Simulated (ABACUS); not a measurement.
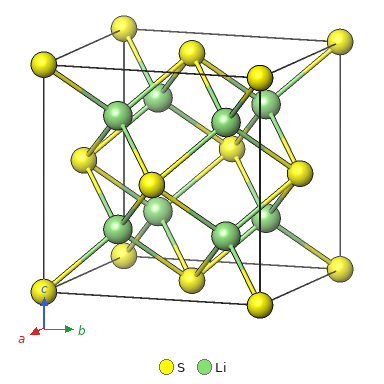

System: Li₂S, space group Fm-3m (No. 225). The picture shows the conventional cell.

Input file:
```
INPUT_PARAMETERS
suffix              Li2S
calculation         scf
basis_type          lcao
pseudo_dir          ./
orbital_dir         ./
symmetry            1
dft_functional      pbe
ecutwfc             100
pseudo_rcut         10
nspin               1
nbands              10
ks_solver           genelpa
smearing_method     fd
smearing_sigma      0.00367493
scf_thr             1e-07
scf_nmax            100
mixing_type         broyden
mixing_beta         0.7
cal_force           1
cal_stress          1
out_mul             1
```

Run as:
```bash
OMP_NUM_THREADS=1 mpirun -np 4 abacus > log
```

Calculation (ABACUS 3.10.1): DFT in plane waves or numerical atomic orbitals with pseudopotentials, no spin polarisation; energies at scaled volumes of the given cell, shape and fractions fixed, counted from the fit's minimum, third-order Birch-Murnaghan fit. Level: PBE.

k mesh 8×8×8; occupations Fermi–Dirac; smearing width 0.05 eV; potentials PseudoDojo NC SR 0.4.1 PBE standard; wave cutoff 1361 eV; density cutoff 5442 eV; program settings basis TZDP.

Predict the energy and pressure against volume. The volume takes the values 14.42, 14.73, 15.04, 15.34, 15.65, 15.96, 16.26 Å³/atom.

A third-order Birch–Murnaghan fit gives V0 = 15.51 Å³/atom, B0 = 40.9 GPa and B′ = 3.9. The energy is 10.95 meV/atom at volume 14.42 Å³/atom and 4.34 meV/atom at 16.26 Å³/atom; the lowest computed point is at volume 15.65 Å³/atom (0.16 meV/atom), and no other minimum shows. The pressure falls from 3.42 GPa at volume 14.42 Å³/atom to −1.77 GPa at 16.26 Å³/atom, and changes sign near 15.51 Å³/atom.

| volume (Å³/atom) | energy (meV/atom) | pressure (GPa) |
| --- | --- | --- |
| 14.42 | 10.95 | 3.42 |
| 14.73 | 5.44 | 2.33 |
| 15.04 | 1.94 | 1.35 |
| 15.34 | 0.23 | 0.45 |
| 15.65 | 0.16 | −0.36 |
| 15.96 | 1.58 | −1.10 |
| 16.26 | 4.34 | −1.77 |

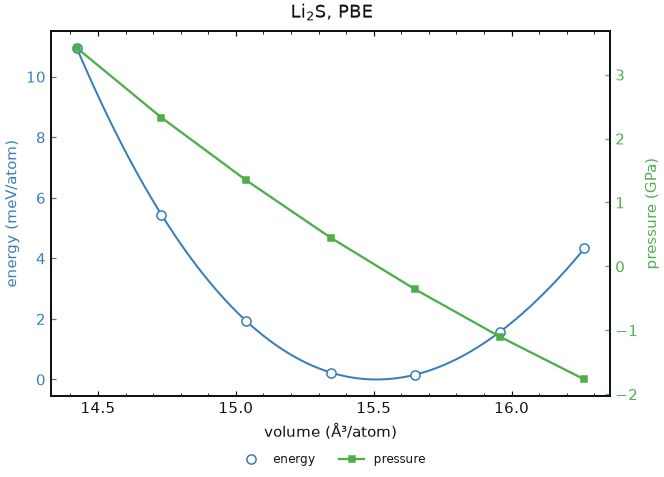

Limits of the calculation: home made orbitals.

Cost: 8 timed runs behind this (PBE equation of state; inputs of 3 atoms) took 7 to 55 s of wall time each (median 8.2 s), on 4 MPI ranks of Intel Xeon Platinum 8581C (Emerald Rapids). The hosts were shared with other jobs, which can slow a run.
